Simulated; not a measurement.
# Run report: Mn$_{3}$Al, single-point calculation (part 1 of 2)

The run: single-point calculation of Mn$_{3}$Al (Fm-3m, 4 atoms in the cell). Method and program: DFT r2SCAN, scalar-relativistic, plane waves, PAW, spin-polarised.

The structure derives from a Materials Project entry. Figures and captions count atoms from 1; the log counts them from 0 in places.

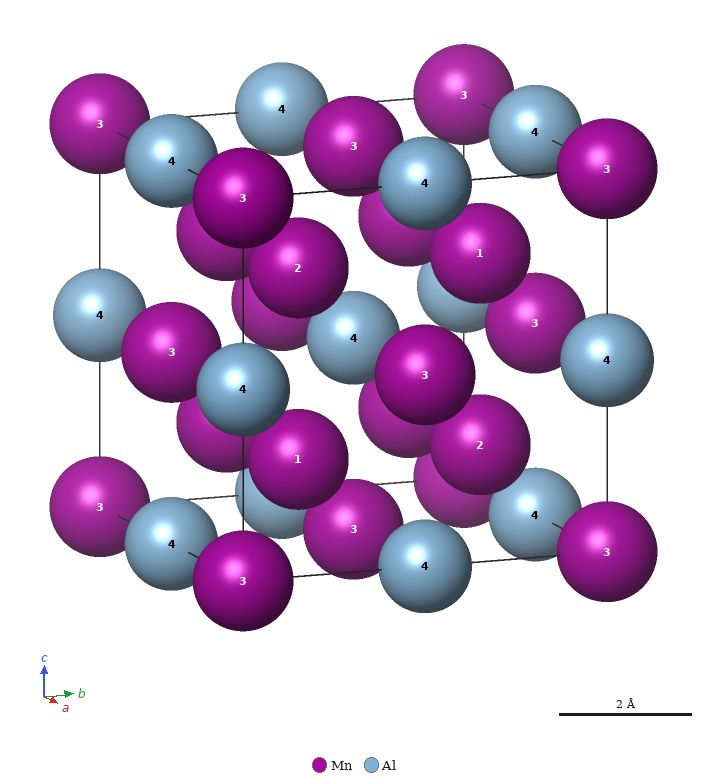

**Figure 1.** The input geometry (spheres-only view of the cell 4 times as large as that of the calculation, set on its symmetry axes, seen slightly off an axis; atoms are numbered from 1 in the order of the input). An atom can appear more than once, as a periodic image.

### Input file
```yaml
crystal:
  lattice:
    - [0.0, 2.9745387736, 2.9745387736]
    - [2.9745387736, 0.0, 2.9745387736]
    - [2.9745387736, 2.9745387736, 0.0]
  atoms:
    - { symbol: Mn, position: [0.75, 0.75, 0.75], spin: 3.66 }
    - { symbol: Mn, position: [0.25, 0.25, 0.25], spin: 3.66 }
    - { symbol: Mn, position: [0.0, 0.0, 0.0], spin: -0.31 }
    - { symbol: Al, position: [0.5, 0.5, 0.5] }
basis:
  ecutwfc: 500
kpoints:
  mp_grid: { grid: [10, 10, 10] }
hamiltonian:
  xc: r2scan
scf:
  occupations: { method: gaussian, width: 0.15 }
output:
  forces: true
  stress: true
  eigenvalues: true
  populations: true
  write_density: true
  write_potential: true
  elf: true
  volumetric_format: npy
magnetization:
  spin_polarized: true
```

Command:
```bash
dft run input.yaml --threads 2 --pin off --max-ram 5120MiB --backend cpu --events-out ev --progress --plain --runs-dir out
```

### The program's output
```
Engine: dft, x86_64-unknown-linux-gnu
Pseudopotentials: kind: paw
Pseudopotential: Mn, paw, valence charge 15, recommended cutoff 500 eV (meta_gga), Mn.paw
Pseudopotential: Al, paw, valence charge 3, recommended cutoff 500 eV (meta_gga), Al.paw
Functional definition: r2SCAN
  parameter k0 = 0.174
  parameter k1 = 0.065
  parameter a1 = 4.9479
  exchange = r2scan_x(k0 = k0, k1 = k1, a1 = a1)
  correlation = r2scan_c
Crystal: 4 atoms, lattice volume = 52.637 Å³
Basis set: ecut = 500 eV, 1363 PW (Γ), exchange–correlation on 128×128×128 points (64 copies of the dense FFT grid, shifted against one another)
Bands: 34, of which v1, the nominal top of the filled ones, is band 24 counted from 1 (23 counted from 0)
Symmetry: 48 space group operations
Space group: Fm-3m (ITA 225), of the structure as read, at distance tolerance 3.7e-5 Å
Magnetic group: BNS 225.116 (UNI 1618), of the structure as read, at distance tolerance 3.7e-5 Å
k-points: 47 of 1000
Non-local potential: Mn, projectors of the file, l = 0: 3, l = 1: 2, l = 2: 3, l = 3: 1
Non-local potential: Al, projectors of the file, l = 0: 2, l = 1: 2, l = 2: 1
PAW form: soft (Blöchl's): semilocal exchange-correlation on the pseudo side does not see the compensation charge
PAW frozen core: Mn, regenerated for the run's functional (the file was generated under x = pbe(κ = 0.804, μ = 0.2195149727645171), c = pbe(β = 0.06672455060314922))
PAW frozen core: Al, regenerated for the run's functional (the file was generated under x = pbe(κ = 0.804, μ = 0.2195149727645171), c = pbe(β = 0.06672455060314922))
PAW one-centre angular grid: Mn, 590 points (default); XC on 160 Gauss nodes
PAW one-centre angular grid: Al, 302 points (default); XC on 160 Gauss nodes
Initial density: superposition of atomic densities (chi_scale 0.1, normalization cell)
Starting moments: Σ|m| = 7.63 μB on 3 of 4 sites
Initial wavefunctions: pseudopotential atomic-orbital guess
Functional: x = r2scan, c = r2scan; τ floored in thin density (d = 2e-4 eV/Å³)
SCF iter   1: F=—  HF=-12251.567661 eV  |F-HF|=—  |Δ(HF+E_count)|=         —  Δρ=4.78e-2 (↑4.78e-2 ↓3.87e-2)  dr2=2.63e0  dr2_τ=1.62e-2  dr2_m=1.42e-1  M=6.000 μB ∫|m|=7.506 μB  β_m=1.00  ethr=3.10e-3  ⟨swp⟩=4.6  Hψ=10504  notcnv=0
Mixer restart at iter 1: flushing history
preconditioner: auto → Kerker (q_TF=auto, 2.687 Å⁻¹)  [metal: Δε(μ)=0.002 eV  Ē_g=6.636 eV  σ=0.150 eV  W_gap=0.01  n_scr=14 (ndim 8)  ℏωp=25.1 eV  f_vac=0.000  D(μ)=3.93/eV (n_scr^D=58)]
spin=Collinear: Kerker preconditioning applied to the charge; magnetization (m = ρ↑ − ρ↓) channel mixes plain (no charge-response kernel on spin).
SCF iter   2: F=—  HF=-12251.041708 eV  |F-HF|=—  |Δ(HF+E_count)|=   5.26e-1  Δρ=2.20e-2 (↑1.37e-2 ↓2.20e-2)  dr2=3.93e-1  dr2_τ=7.90e-3  dr2_m=7.85e-2  M=6.002 μB ∫|m|=7.899 μB  β_m=1.00  ethr=3.10e-3  ⟨swp⟩=2.7  Hψ=6222  notcnv=0  defer=202  κ⁻¹=1.0e0(r=1)
SCF iter   3: F=—  HF=-12251.591904 eV  |F-HF|=—  |Δ(HF+E_count)|=   5.50e-1  Δρ=1.41e-2 (↑1.41e-2 ↓1.02e-2)  dr2=2.75e-1  dr2_τ=1.26e-3  dr2_m=2.15e-2  M=6.033 μB ∫|m|=8.113 μB  β_m=1.00  ethr=8.18e-4  ⟨swp⟩=2.5  Hψ=6081  notcnv=0  defer=202  κ⁻¹=5.4e-2(r=2)
SCF iter   4: F=—  HF=-12252.627152 eV  |F-HF|=—  |Δ(HF+E_count)|=         —  Δρ=2.14e-2 (↑2.14e-2 ↓1.32e-2)  dr2=1.81e-1  dr2_τ=2.19e-3  dr2_m=9.81e-2  M=6.134 μB ∫|m|=8.290 μB  β_m=1.00  ethr=5.72e-4  ⟨swp⟩=2.0  Hψ=4528  notcnv=0  defer=213
Mixer restart at iter 4: flushing history
SCF iter   5: F=—  HF=-12252.692542 eV  |F-HF|=—  |Δ(HF+E_count)|=         —  Δρ=2.94e-2 (↑2.94e-2 ↓1.53e-2)  dr2=8.61e-1  dr2_τ=1.92e-3  dr2_m=3.45e-2  M=6.281 μB ∫|m|=8.410 μB  β_m=1.00  ethr=1.04e-4  ⟨swp⟩=2.1  Hψ=6335  notcnv=0  defer=216
Mixer restart at iter 5: flushing history
SCF iter   6: F=—  HF=-12252.649760 eV  |F-HF|=—  |Δ(HF+E_count)|=   4.28e-2  Δρ=1.28e-2 (↑9.39e-3 ↓1.28e-2)  dr2=2.53e-1  dr2_τ=3.56e-3  dr2_m=1.08e-2  M=6.255 μB ∫|m|=8.305 μB  β_m=1.00  ethr=1.04e-4  ⟨swp⟩=2.0  Hψ=6615  notcnv=0  defer=227  κ⁻¹=1.0e0(r=1)
SCF iter   7: F=—  HF=-12252.683776 eV  |F-HF|=—  |Δ(HF+E_count)|=   3.40e-2  Δρ=3.92e-3 (↑3.92e-3 ↓3.92e-3)  dr2=5.60e-2  dr2_τ=1.12e-4  dr2_m=9.45e-4  M=6.237 μB ∫|m|=8.212 μB  β_m=1.00  ethr=1.04e-4  ⟨swp⟩=2.0  Hψ=5995  notcnv=0  defer=227  κ⁻¹=1.4e-1(r=2)
SCF iter   8: F=—  HF=-12252.680509 eV  |F-HF|=—  |Δ(HF+E_count)|=   3.27e-3  Δρ=2.54e-3 (↑2.37e-3 ↓2.54e-3)  dr2=1.95e-2  dr2_τ=1.32e-4  dr2_m=1.44e-4  M=6.237 μB ∫|m|=8.165 μB  β_m=1.00  ethr=1.04e-4  ⟨swp⟩=1.3  Hψ=3958  notcnv=0  defer=227  κ⁻¹=3.7e-3(r=3)
SCF iter   9: F=—  HF=-12252.672294 eV  |F-HF|=—  |Δ(HF+E_count)|=   8.21e-3  Δρ=1.68e-3 (↑1.68e-3 ↓1.02e-3)  dr2=2.57e-3  dr2_τ=2.47e-5  dr2_m=1.27e-4  M=6.252 μB ∫|m|=8.117 μB  β_m=1.00  ethr=4.06e-5  ⟨swp⟩=2.0  Hψ=5631  notcnv=0  defer=230  κ⁻¹=3.2e-4(r=4)
SCF iter  10: F=—  HF=-12252.677226 eV  |F-HF|=—  |Δ(HF+E_count)|=   4.93e-3  Δρ=9.33e-4 (↑9.33e-4 ↓6.25e-4)  dr2=1.06e-3  dr2_τ=7.32e-6  dr2_m=3.15e-5  M=6.251 μB ∫|m|=8.128 μB  β_m=1.00  ethr=5.36e-6  ⟨swp⟩=2.6  Hψ=5409  notcnv=0  defer=230  κ⁻¹=2.3e-4(r=5)
SCF iter  11: F=—  HF=-12252.679059 eV  |F-HF|=—  |Δ(HF+E_count)|=   1.83e-3  Δρ=3.94e-4 (↑3.94e-4 ↓3.55e-4)  dr2=2.49e-4  dr2_τ=2.40e-6  dr2_m=8.95e-6  M=6.250 μB ∫|m|=8.137 μB  β_m=1.00  ethr=2.21e-6  ⟨swp⟩=2.3  Hψ=4304  notcnv=0  defer=230  κ⁻¹=6.3e-5(r=6)
SCF iter  12: F=—  HF=-12252.678909 eV  |F-HF|=—  |Δ(HF+E_count)|=   1.50e-4  Δρ=2.97e-4 (↑2.97e-4 ↓2.20e-4)  dr2=7.05e-5  dr2_τ=8.32e-7  dr2_m=1.96e-6  M=6.251 μB ∫|m|=8.144 μB  β_m=1.00  ethr=5.19e-7  ⟨swp⟩=2.0  Hψ=4864  notcnv=0  defer=230  κ⁻¹=6.7e-6(r=7)
SCF iter  13: F=—  HF=-12252.679151 eV  |F-HF|=—  |Δ(HF+E_count)|=   2.42e-4  Δρ=1.02e-4 (↑6.46e-5 ↓1.02e-4)  dr2=2.88e-6  dr2_τ=1.04e-7  dr2_m=2.39e-6  M=6.252 μB ∫|m|=8.140 μB  β_m=1.00  ethr=1.47e-7  ⟨swp⟩=2.0  Hψ=5537  notcnv=0  defer=230  κ⁻¹=1.9e-6(r=8)
SCF iter  14: F=—  HF=-12252.679141 eV  |F-HF|=—  |Δ(HF+E_count)|=   1.01e-5  Δρ=4.57e-5 (↑4.57e-5 ↓3.63e-5)  dr2=1.60e-6  dr2_τ=2.71e-8  dr2_m=2.11e-7  M=6.252 μB ∫|m|=8.140 μB  β_m=1.00  ethr=6.00e-9  ⟨swp⟩=2.0  Hψ=5378  notcnv=0  defer=230  κ⁻¹=2.7e-6(r=8)
SCF iter  15: F=—  HF=-12252.679150 eV  |F-HF|=—  |Δ(HF+E_count)|=   9.06e-6  Δρ=3.12e-5 (↑3.12e-5 ↓2.36e-5)  dr2=1.02e-6  dr2_τ=8.18e-9  dr2_m=9.82e-9  M=6.252 μB ∫|m|=8.140 μB  β_m=1.00  ethr=3.34e-9  ⟨swp⟩=2.0  Hψ=5368  notcnv=0  defer=230  κ⁻¹=2.5e-6(r=8)
SCF iter  16: F=—  HF=-12252.679158 eV  |F-HF|=—  |Δ(HF+E_count)|=   7.71e-6  Δρ=1.07e-5 (↑1.07e-5 ↓9.81e-6)  dr2=1.23e-7  dr2_τ=1.20e-9  dr2_m=2.01e-9  M=6.252 μB ∫|m|=8.141 μB  β_m=1.00  ethr=2.12e-9  ⟨swp⟩=2.0  Hψ=4986  notcnv=0  defer=230  κ⁻¹=3.2e-7(r=8)
SCF iter  17: F=—  HF=-12252.679158 eV  |F-HF|=—  |Δ(HF+E_count)|=   3.73e-7  Δρ=5.37e-6 (↑5.36e-6 ↓5.37e-6)  dr2=2.63e-8  dr2_τ=5.86e-10  dr2_m=3.20e-10  M=6.252 μB ∫|m|=8.141 μB  β_m=1.00  ethr=2.57e-10  ⟨swp⟩=2.0  Hψ=4827  notcnv=0  defer=230  κ⁻¹=3.4e-6(r=8)
SCF iter  18: F=-12252.679158 eV  HF=-12252.679158 eV  |F-HF|=3.91e-10  |Δ(HF+E_count)|=   2.26e-8  Δρ=4.33e-6 (↑4.33e-6 ↓3.24e-6)  dr2=1.53e-8  dr2_τ=1.65e-10  dr2_m=1.98e-9  M=6.252 μB ∫|m|=8.141 μB  ethr=5.48e-11  ⟨swp⟩=10.2  Hψ=19694  notcnv=0
SCF 1 converged in 18 iterations: F = -12252.679158 eV  dr2 = 1.53e-8
  greatest PAW one-centre occupation: 1.003 electrons in one spin orbital (limit 2), on the Mn atom at site 1 (counted from 0), in its partial waves of l = 1
Initial density: read from a saved state, or passed on in memory by an earlier SCF of this step, an earlier step, the calling program or the single point that the run made first
Starting moments: Σ|m| = 7.63 μB on 3 of 4 sites; this step starts from the density that it was given
Initial wavefunctions: those read from a saved state, or passed on in memory by an earlier step or the calling program
iter 1 solved again at ethr=3.19e-11 eV; its pass at ethr=2.08e-6 eV (dr2=1.53e-8 eV) is discarded
```

Cost: the r2SCAN single point behind this (4 atoms in its input) took 67 s of wall time on 2 threads of AMD EPYC 7R43 (Zen 3), with a peak memory of 0.93 GiB. The host was shared, so the time is rough. The program was a development build.
